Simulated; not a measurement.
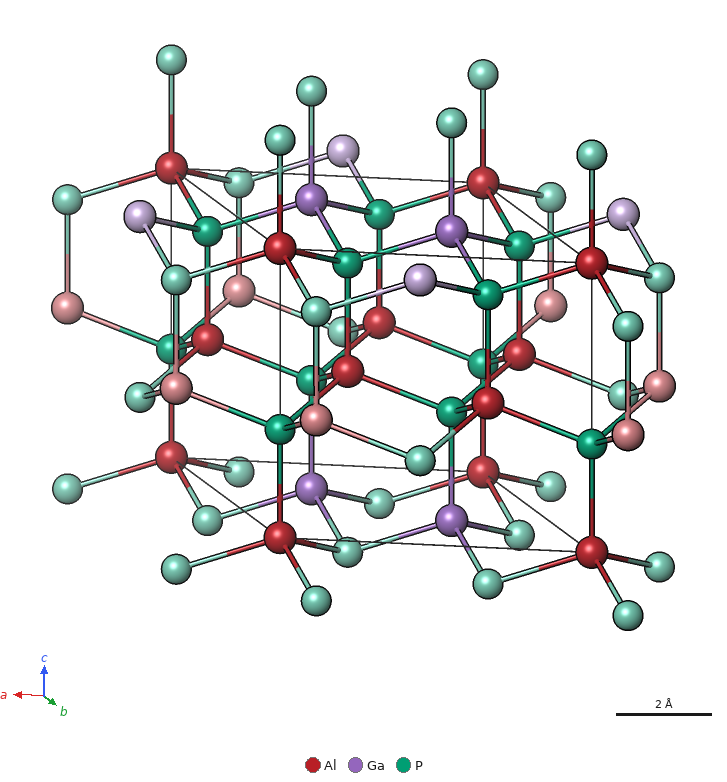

Figure 1. The input geometry (ball-and-stick view of the cell of the calculation, seen at an oblique angle; neighbours outside the cell are drawn fainter). An atom can appear more than once, as a periodic image. Near neighbours in the periodic cell (some may lie outside the picture): Al has 4 P at 2.38 to 2.39 Å; Ga has 4 P at 2.39 to 2.40 Å; P has 3 Al at 2.38 Å and 1 Ga at 2.40 Å; P has 4 Al at 2.38 to 2.39 Å; P has 2 Al at 2.38 to 2.39 Å and 2 Ga at 2.39 Å.

**Run report: Al₂GaP₃, single-point calculation**

Al₂GaP₃ (12 atoms in the cell), computed with DFT, PBE, plane waves, PAW, no spin polarisation.

The structure was made by a generator, so it may or may not be a known phase.

**The program's output**
```
Warning: crystal.symmetry: narrowed to the stabiliser of the k-point mesh — unitary ops 6 → 2; excluded 4 operations that carry a point of the 6×6×4 mesh (shift [0.5, 0.5, 0.5]) off the mesh (the run samples exactly the mesh kpoints.mp_grid names, as under crystal.symmetry.detect: false, and its converged state has the mesh's symmetry, not the crystal's; ε∞, the Born charges and the force constants of a linear response (`dielectric:` by the response, `phonons.method: dfpt`) are averaged over those of the crystal's operations that the state keeps within a tolerance, where `mesh_tensors`, `unaveraged_element` or `gamma_mean_max_change_ev_ang2` stands beside them; a row that `dielectric.field_direction` solves alone is averaged likewise, with nothing beside; a Γ-centred mesh of equal divisions is mapped onto itself by every operation and keeps the whole group, as does a half-shifted one under kpoints.further_shifts: images)
Engine: dft, x86_64-unknown-linux-gnu
Pseudopotentials: kind: paw
Pseudopotential: Al, paw, valence charge 3, recommended cutoff 420 eV (normal), Al.paw
Pseudopotential: Ga, paw, valence charge 13, recommended cutoff 420 eV (normal), Ga.paw
Pseudopotential: P, paw, valence charge 5, recommended cutoff 420 eV (normal), P.paw
Functional definition: PBE
  parameter kappa = 0.804
  parameter beta = 0.06672455060314922
  exchange = pbe_x(kappa = kappa, mu = beta*pi^2/3)
  correlation = pbe_c(beta = beta)
Crystal: 12 atoms, lattice volume = 250.640 Å³
Basis set: ecut = 420 eV, 4929 PW (Γ), exchange–correlation on 90×90×90 points (8 copies of the dense FFT grid, shifted against one another)
Bands: 46, of which v1, the nominal top of the filled ones, is band 34 counted from 1 (33 counted from 0)
Symmetry: 2 space group operations
k-points: 42 of 144 (time reversal used)
Non-local potential: Al, projectors of the file, l = 0: 2, l = 1: 2, l = 2: 1
Non-local potential: Ga, projectors of the file, l = 0: 2, l = 1: 2, l = 2: 3, l = 3: 1
Non-local potential: P, projectors of the file, l = 0: 2, l = 1: 2, l = 2: 2
PAW form: soft (Blöchl's): semilocal exchange-correlation on the pseudo side does not see the compensation charge
PAW one-centre angular grid: Al, 110 points (default); XC on 64 Gauss nodes
PAW one-centre angular grid: Ga, 590 points (default); XC on 64 Gauss nodes
PAW one-centre angular grid: P, 110 points (default); XC on 64 Gauss nodes
Initial density: superposition of atomic densities (neutral atoms: chi_scale 0, normalization atom), corrected by the library's trained network
Initial wavefunctions: pseudopotential atomic-orbital guess
Functional: x = pbe(κ = 0.804, μ = 0.2195149727645171), c = pbe(β = 0.06672455060314922)
SCF iter   1: F=—  HF=-14256.802757 eV  |F-HF|=—  |Δ(HF+E_count)|=         —  Δρ=1.22e-3  dr2=5.91e-3  ethr=1.77e-3  ⟨swp⟩=9.3  Hψ=10353  notcnv=0  defer=15
preconditioner: auto → Resta (q_TF=auto, 2.195 Å⁻¹)  ε∞=4.0  [insulator: Δε(μ)=1.714 eV  Ē_g=11.234 eV  σ=0.020 eV  W_gap=1.00  n_scr=46 (ndim 8)  ℏωp=19.3 eV  f_vac=0.000  D(μ)=0.00/eV (n_scr^D=0)  ε∞_Penn≈4.0]
SCF iter   2: F=—  HF=-14256.799437 eV  |F-HF|=—  |Δ(HF+E_count)|=   3.32e-3  Δρ=7.25e-4  dr2=1.43e-3  ethr=8.69e-6  ⟨swp⟩=2.9  Hψ=4304  notcnv=0  defer=260
SCF iter   3: F=—  HF=-14256.799430 eV  |F-HF|=—  |Δ(HF+E_count)|=   6.36e-6  Δρ=2.93e-4  dr2=2.84e-4  ethr=2.10e-6  ⟨swp⟩=2.6  Hψ=2995  notcnv=0  defer=134
automatic band count: iteration 3 solves 43 bands in place of 46: the levels show a gap, and the empty bands left out lie too high to hold charge; the band table lists the bands solved (type scf.n_extra_bands for more)
SCF iter   4: F=—  HF=-14256.799514 eV  |F-HF|=—  |Δ(HF+E_count)|=   8.41e-5  Δρ=1.09e-4  dr2=3.94e-5  ethr=4.18e-7  ⟨swp⟩=2.0  Hψ=3071  notcnv=0  defer=134
SCF iter   5: F=—  HF=-14256.799423 eV  |F-HF|=—  |Δ(HF+E_count)|=   9.11e-5  Δρ=3.17e-5  dr2=3.45e-6  ethr=5.79e-8  ⟨swp⟩=2.3  Hψ=2809  notcnv=0  defer=134
SCF iter   6: F=—  HF=-14256.799428 eV  |F-HF|=—  |Δ(HF+E_count)|=   4.38e-6  Δρ=7.56e-6  dr2=2.32e-7  ethr=5.08e-9  ⟨swp⟩=2.0  Hψ=2679  notcnv=0  defer=134
SCF iter   7: F=-14256.799428 eV  HF=-14256.799428 eV  |F-HF|=1.44e-8  |Δ(HF+E_count)|=   2.03e-7  Δρ=2.00e-6  dr2=1.30e-8  ethr=1.47e-10  ⟨swp⟩=11.3  Hψ=8889  notcnv=0
SCF 1 converged in 7 iterations: F = -14256.799428 eV  dr2 = 1.30e-8
  greatest PAW one-centre occupation: 0.994 electrons in one spin orbital (limit 2), on the Ga atom at site 5 (counted from 0), in its partial waves of l = 2
SCF converged after 7 iterations
Free energy (F): -14256.799428 eV
Harris-Foulkes:  -14256.799428 eV  (|F-HF|=1.44e-8)
Internal energy: -14256.799428 eV  (E = F + TS)
E sigma→0 (E₀):  -14256.799428 eV
Fermi energy:    6.318247 eV
--- Per-component energies (eV) ---
  E_band       = -134.580246
  E_kinetic    = 743.274495
  E_local      = -5680.703265  (includes V_loc(G=0)·N_el)
  E_nonlocal   = 1095.816307
  E_hartree    = 2593.670215
  E_xc         = -665.540784
  E_vxc        = -595.466926  (∫ρ·V_xc dr)
  E_paw        = -9264.998051  (= ΣΔE_a)
  E_vpaw       = -884.840969  (= ΣTr[D̂ρ^β])
  E_aug_tail   = -0.000203  (compensation charges beyond the density's cutoff)
  E_ewald      = -3078.318142
  E_smearing   = -0.000000  (= −TS)
  E_closure    = -0.000000  (closes the sum)
  Σ components = -14256.799428   (vs F -14256.799428, Δ=0.00e0)
--- Forces (eV/Å), atoms counted from 1 ---
  atom   1  Al    -0.00005530    -0.00009579     0.00032934
  atom   2  Al    -0.00013473    -0.00023336    -0.00000424
  atom   3  Al     0.00029612     0.00002334    -0.00001119
  atom   4  Al    -0.00012785     0.00026812    -0.00001119
  atom   5  Ga    -0.00005135    -0.00012559    -0.00075091
  atom   6  Ga    -0.00008309    -0.00010726    -0.00075091
  atom   7  P      0.00000476     0.00000775     0.00032835
  atom   8  P      0.00000709     0.00001228    -0.00076679
  atom   9  P      0.00000433     0.00000799     0.00032835
  atom  10  P     -0.00025375    -0.00043951     0.00043190
  atom  11  P      0.00060823     0.00010319     0.00043694
  atom  12  P     -0.00021475     0.00057833     0.00043694
  max |Σ_I F_I| component: 3.40e-6 eV/Å
--- Stress (GPa, compression-positive) ---
       -0.002570      -0.000018      -0.000083
       -0.000018      -0.002591      -0.000145
       -0.000080      -0.000139       0.032328
  P = ⅓ Tr σ = 0.0091 GPa (0.091 kbar)
--- Band table (eV; the first three rows and the last of 42) ---
  k-point 0: bands = ["-8.8201", "-8.8179", "-8.8059", "-8.7732", "-8.7638", "-8.7617", "-8.7070", "-8.7061", "-8.7012", "-8.7003", "-6.1385", "-4.5656", "-4.2951", "-4.2251", "-3.8131", "-3.8073", "-0.3363", "-0.2229", "0.3102", "0.7263", "0.7938", "1.6449", "1.6618", "2.6305", "2.6451", "3.1391", "3.1407", "3.4103", "3.4228", "4.0172", "4.4188", "4.6702", "5.2521", "5.4042", "7.8796", "8.1684", "8.1686", "8.8768", "9.4975", "9.7624", "9.8087", "10.0465", "10.1661"]
  k-point 1: bands = ["-8.8202", "-8.8181", "-8.8053", "-8.7716", "-8.7636", "-8.7617", "-8.7071", "-8.7062", "-8.7013", "-8.7003", "-5.8115", "-5.1529", "-4.1476", "-4.0961", "-3.9081", "-3.9025", "-0.6158", "-0.1044", "0.2931", "0.3017", "1.1885", "1.9710", "1.9797", "2.5619", "2.5630", "3.0012", "3.6803", "3.6919", "4.1303", "4.1412", "4.3027", "4.6559", "4.8186", "5.0784", "8.0799", "8.1819", "8.5854", "8.9570", "8.9877", "9.1516", "9.6467", "9.6502", "9.6943"]
  k-point 2: bands = ["-8.8202", "-8.8181", "-8.8053", "-8.7716", "-8.7636", "-8.7617", "-8.7071", "-8.7062", "-8.7013", "-8.7004", "-5.8116", "-5.1528", "-4.1474", "-4.0975", "-3.9081", "-3.9011", "-0.6153", "-0.1062", "0.2915", "0.3055", "1.1882", "1.9719", "1.9759", "2.5614", "2.5664", "3.0010", "3.6819", "3.6896", "4.1266", "4.1434", "4.3117", "4.6471", "4.8035", "5.0892", "8.1262", "8.2239", "8.6087", "8.9045", "8.9345", "9.1223", "9.6117", "9.6496", "9.7030"]
  k-point 41: bands = ["-8.8252", "-8.8157", "-8.8047", "-8.7727", "-8.7651", "-8.7572", "-8.7105", "-8.7098", "-8.6976", "-8.6973", "-5.3422", "-4.8764", "-4.7241", "-4.3706", "-4.2854", "-4.0071", "-0.5463", "0.1158", "0.3853", "0.9955", "1.2357", "2.0674", "2.9796", "3.0235", "3.0518", "3.0995", "3.5160", "3.5788", "3.7514", "3.8244", "4.1361", "4.2279", "4.2645", "4.2800", "7.4156", "7.9699", "8.3760", "8.7328", "8.9793", "9.2613", "9.3110", "9.4111", "10.0236"]
```

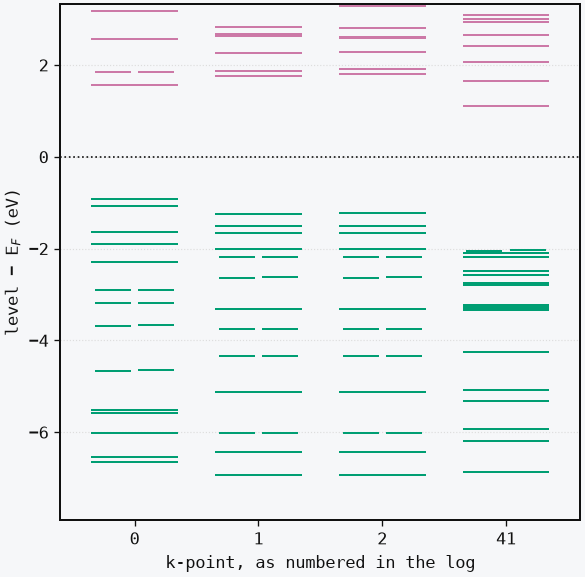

Figure 2. Kohn–Sham levels near the Fermi level (dotted) at the few k-points that the log prints; levels within 0.02 eV of each other stand side by side. Among these points the highest filled and lowest empty levels are 2.01 eV apart; the gap on the full mesh, 1.73 eV, has an edge at a point that isn't printed.

The run was set up as follows.

**Input file**
```yaml
crystal:
  lattice:
    - [6.7305888684, 0.0, 0.0]
    - [-3.3652944342, 5.8288609424, 0.0]
    - [0.0, 0.0, 6.388722394]
  atoms:
    - { symbol: Al, position: [0.0, 0.0, 0.0003875951] }
    - { symbol: Al, position: [0.6667412681, 0.6667412681, 0.499680071] }
    - { symbol: Al, position: [0.3332587319, 0.0, 0.499680071] }
    - { symbol: Al, position: [0.0, 0.3332587319, 0.499680071] }
    - { symbol: Ga, position: [0.3333333333, 0.6666666667, 0.0009549937] }
    - { symbol: Ga, position: [0.6666666667, 0.3333333333, 0.0009549937] }
    - { symbol: P, position: [0.3333333333, 0.6666666667, 0.3758421946] }
    - { symbol: P, position: [0.0, 0.0, 0.3744658774] }
    - { symbol: P, position: [0.6666666667, 0.3333333333, 0.3758421946] }
    - { symbol: P, position: [0.6670771435, 0.6670771435, 0.874170666] }
    - { symbol: P, position: [0.3329228565, 0.0, 0.874170666] }
    - { symbol: P, position: [0.0, 0.3329228565, 0.874170666] }
basis:
  ecutwfc: 420
kpoints:
  mp_grid: { grid: [6, 6, 4], shift: [0.5, 0.5, 0.5] }
hamiltonian:
  xc: pbe
scf:
  occupations: { method: gaussian, width: 0.02 }
output:
  forces: true
  eigenvalues: true
  stress: true
```

Launch command:
```bash
dft run input.yaml --threads 1 --pin off --max-ram 2560MiB --backend cpu --events-out ev --progress --plain --runs-dir out
```

**Key numbers**

| quantity | value |
| --- | --- |
| outcome | converged |
| space group (tolerance 0.01 Å) | P31m (157) |
| electrons treated | 68 |
| free energy | −14256.7994 eV |
| Fermi energy | 6.318 eV |
| gap on the k-point mesh | 1.73 eV |
| pressure | 0.01 GPa |
| largest force (length of the vector) | 0.001 eV/Å |
| hardware | 1 thread of Intel Xeon @ 2.50GHz (Skylake/Cascade Lake), 189 GiB of memory available, shared host |
| wall time | 84 s |
| peak memory | 0.66 GiB |

Settings chosen away from the usual ones: kpoints.mp_grid.shift set to [0.5, 0.5, 0.5]. The program warns: the k-point mesh lowers the symmetry that the run can use.
